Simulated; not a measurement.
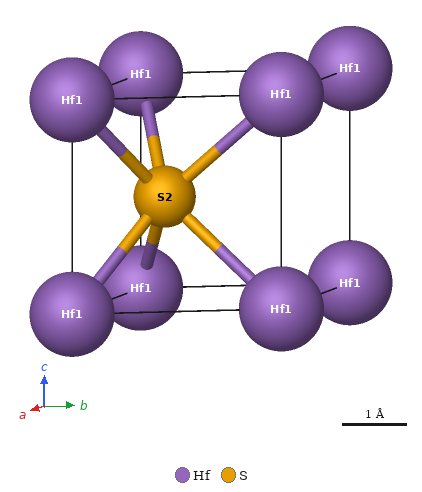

*The input geometry (ball-and-stick view of the cell of the calculation, seen slightly off an axis; atoms are numbered from 1 in the order of the input). An atom can appear more than once, as a periodic image.*

## Single-point calculation, with input and output: HfS

The run: single-point calculation of HfS (P-6m2, 2 atoms in the cell). Method and program: DFT PBE, scalar-relativistic, plane waves, PAW, PAW set soft_1, no spin polarisation.

The structure derives from a Materials Project entry. Figures and captions count atoms from 1; the log counts them from 0 in places.

Input
```yaml
crystal:
  lattice:
    - [3.3851959966, 0.0, 0.0]
    - [-1.6925979983, 2.9316657298, 0.0]
    - [0.0, 0.0, 3.42923596]
  atoms:
    - { symbol: Hf, position: [0.0, 0.0, 0.0] }
    - { symbol: S, position: [0.66666667, 0.33333333, 0.5] }
basis:
  ecutwfc: 420
kpoints:
  mp_grid: { grid: [6, 6, 6] }
hamiltonian:
  xc: pbe
  pseudopotentials: { kind: paw, paw: { folder: soft_1 } }
scf:
  occupations: { method: gaussian, width: 0.1 }
output:
  forces: true
  stress: true
  eigenvalues: true
```

Hardware: 1 thread of Arm Neoverse V1, 24 GiB of memory available, shared host.

Launched with:
```bash
dft run input.yaml --threads 1 --pin off --max-ram 3072MiB --backend cpu --events-out ev --progress --plain --runs-dir out
```

What the program printed
```
Engine: dft, aarch64-unknown-linux-gnu
Pseudopotentials: kind: paw
Pseudopotential: Hf, paw, valence charge 26, recommended cutoff 420 eV (normal), [file]
Pseudopotential: S, paw, valence charge 6, recommended cutoff 420 eV (normal), [file]
Functional definition: PBE
  parameter kappa = 0.804
  parameter beta = 0.06672455060314922
  exchange = pbe_x(kappa = kappa, mu = beta*pi^2/3)
  correlation = pbe_c(beta = beta)
Crystal: 2 atoms, lattice volume = 34.033 Å³
Basis set: ecut = 420 eV, 671 PW (Γ), exchange–correlation on 48×48×48 points (8 copies of the dense FFT grid, shifted against one another)
Bands: 20, of which v1, the nominal top of the filled ones, is band 16 counted from 1 (15 counted from 0)
Symmetry: 12 space group operations
Space group: P-6m2 (ITA 187), of the structure as read, at distance tolerance 3.2e-5 Å
k-points: 28 of 216 (time reversal used)
Non-local potential: Hf, projectors of the file, l = 0: 3, l = 1: 2, l = 2: 2, l = 3: 3
Non-local potential: S, projectors of the file, l = 0: 2, l = 1: 2, l = 2: 1
PAW form: soft (Blöchl's): semilocal exchange-correlation on the pseudo side does not see the compensation charge
PAW one-centre angular grid: Hf, 590 points (default); XC on 64 Gauss nodes
PAW one-centre angular grid: S, 110 points (default); XC on 64 Gauss nodes
Initial density: superposition of atomic densities (chi_scale 0.1, normalization cell, long waves kept (reshape's long-wave potential 0.00 eV rms))
Initial wavefunctions: pseudopotential atomic-orbital guess
Functional: x = pbe(κ = 0.804, μ = 0.2195149727645171), c = pbe(β = 0.06672455060314922)
SCF iter   1: F=—  HF=-16627.566934 eV  |F-HF|=—  |Δ(HF+E_count)|=         —  Δρ=4.76e-2  dr2=1.07e0  ethr=3.10e-3  ⟨swp⟩=5.9  Hψ=2607  notcnv=0
preconditioner: auto → none  [metal: Δε(μ)=0.072 eV  Ē_g=17.710 eV  σ=0.100 eV  W_gap=0.38  n_scr=8 (ndim 8)  ℏωp=34.9 eV  f_vac=0.000  D(μ)=0.28/eV (n_scr^D=0)  sad-step TF]
SCF iter   2: F=—  HF=-16627.354515 eV  |F-HF|=—  |Δ(HF+E_count)|=   2.12e-1  Δρ=2.55e-2  dr2=3.04e-1  ethr=3.10e-3  ⟨swp⟩=2.0  Hψ=894  notcnv=0
SCF iter   3: F=—  HF=-16627.284353 eV  |F-HF|=—  |Δ(HF+E_count)|=   7.02e-2  Δρ=6.79e-3  dr2=1.20e-2  ethr=9.49e-4  ⟨swp⟩=2.4  Hψ=1030  notcnv=0
SCF iter   4: F=—  HF=-16627.262278 eV  |F-HF|=—  |Δ(HF+E_count)|=   2.21e-2  Δρ=2.56e-3  dr2=1.48e-3  ethr=3.74e-5  ⟨swp⟩=2.2  Hψ=1348  notcnv=0
SCF iter   5: F=—  HF=-16627.262958 eV  |F-HF|=—  |Δ(HF+E_count)|=   6.80e-4  Δρ=6.02e-4  dr2=1.62e-4  ethr=4.63e-6  ⟨swp⟩=2.0  Hψ=895  notcnv=0
SCF iter   6: F=—  HF=-16627.262867 eV  |F-HF|=—  |Δ(HF+E_count)|=   9.09e-5  Δρ=8.91e-5  dr2=1.58e-6  ethr=5.05e-7  ⟨swp⟩=2.0  Hψ=1010  notcnv=0
SCF iter   7: F=—  HF=-16627.262888 eV  |F-HF|=—  |Δ(HF+E_count)|=   2.03e-5  Δρ=2.68e-5  dr2=1.30e-7  ethr=4.93e-9  ⟨swp⟩=2.1  Hψ=1013  notcnv=0
SCF iter   8: F=-16627.262888 eV  HF=-16627.262888 eV  |F-HF|=1.67e-10  |Δ(HF+E_count)|=   8.58e-9  Δρ=1.90e-6  dr2=7.47e-10  ethr=3.13e-10  ⟨swp⟩=5.8  Hψ=2422  notcnv=0
SCF 1 converged in 8 iterations: F = -16627.262888 eV  dr2 = 7.47e-10
  greatest PAW one-centre occupation: 0.998 electrons in one spin orbital (limit 2), on the Hf atom at site 0 (counted from 0), in its partial waves of l = 0
```

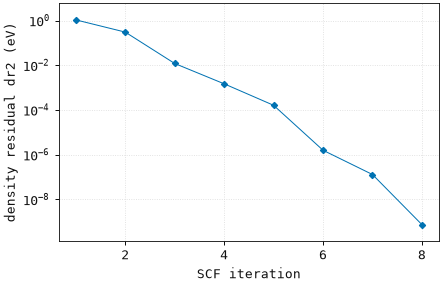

*Convergence of the self-consistent field: density residual dr2 against the SCF iteration.*

The residual falls at every step.

```
SCF converged after 8 iterations
Free energy (F): -16627.262888 eV
Harris-Foulkes:  -16627.262888 eV  (|F-HF|=1.67e-10)
Internal energy: -16627.261145 eV  (E = F + TS)
E sigma→0 (E₀):  -16627.262016 eV
Entropy (-TS):   -0.001743 eV (-0.871 meV/atom)
Fermi energy:    17.554908 eV
--- Per-component energies (eV) ---
  E_band       = 3.739245
  E_kinetic    = 517.940390
  E_local      = -6922.146223  (includes V_loc(G=0)·N_el)
  E_nonlocal   = 93.088884
  E_hartree    = 3361.182501
  E_xc         = -357.320684
  E_vxc        = -340.334088  (∫ρ·V_xc dr)
  E_paw        = -8305.258241  (= ΣΔE_a)
  E_vpaw       = -67.173761  (= ΣTr[D̂ρ^β])
  E_aug_tail   = 0.000079  (compensation charges beyond the density's cutoff)
  E_ewald      = -5014.747851
  E_smearing   = -0.001743  (= −TS)
  E_closure    = 0.000000  (closes the sum)
  Σ components = -16627.262888   (vs F -16627.262888, Δ=0.00e0)
--- Forces (eV/Å), atoms counted from 1 ---
  atom   1  Hf    -0.00000000     0.00000000     0.00000000
  atom   2  S     -0.00000000     0.00000000     0.00000000
  max |Σ_I F_I| component: 1.71e-16 eV/Å
--- Stress (GPa, compression-positive) ---
        1.827874       0.000000      -0.000000
        0.000000       1.827874      -0.000000
       -0.000000      -0.000000       2.761386
  P = ⅓ Tr σ = 2.1390 GPa (21.390 kbar)
--- Band table (eV; the first three rows and the last of 28) ---
  k-point 0: bands = ["-45.1436", "-13.8768", "-13.6229", "-13.6229", "1.1400", "4.9088", "4.9107", "4.9107", "4.9135", "4.9135", "4.9517", "4.9933", "13.4542", "13.4542", "13.6717", "14.3691", "19.0611", "20.0653", "20.0653", "20.4417"]
  k-point 1: bands = ["-45.1416", "-13.9496", "-13.6170", "-13.6170", "1.4677", "4.9032", "4.9077", "4.9077", "4.9179", "4.9179", "4.9507", "4.9934", "11.6660", "13.5831", "13.5831", "16.1228", "18.4841", "18.4841", "19.8154", "21.4520"]
  k-point 2: bands = ["-45.1376", "-14.0914", "-13.6053", "-13.6053", "2.2351", "4.8991", "4.9001", "4.9001", "4.9286", "4.9286", "4.9437", "4.9935", "9.5833", "13.8191", "13.8191", "17.5652", "17.5652", "18.2689", "20.3679", "20.3679"]
  k-point 27: bands = ["-45.1163", "-14.0460", "-13.8634", "-13.8288", "2.9492", "4.9142", "4.9179", "4.9214", "4.9217", "4.9505", "4.9782", "5.0093", "10.2052", "10.9103", "12.3505", "17.1584", "19.9608", "21.3721", "21.6977", "23.1418"]
```

Summary

```tsv
quantity	value
outcome	converged
space group (tolerance 0.01 Å)	P-6m2 (187)
electrons treated	32
free energy	−16627.2629 eV
Fermi energy	17.555 eV
gap on the k-point mesh	none (metallic)
pressure	2.14 GPa
largest force (length of the vector)	under 0.001 eV/Å
wall time	2.3 s
peak memory	0.29 GiB
```

Spin–orbit coupling is left out, which matters for Hf.
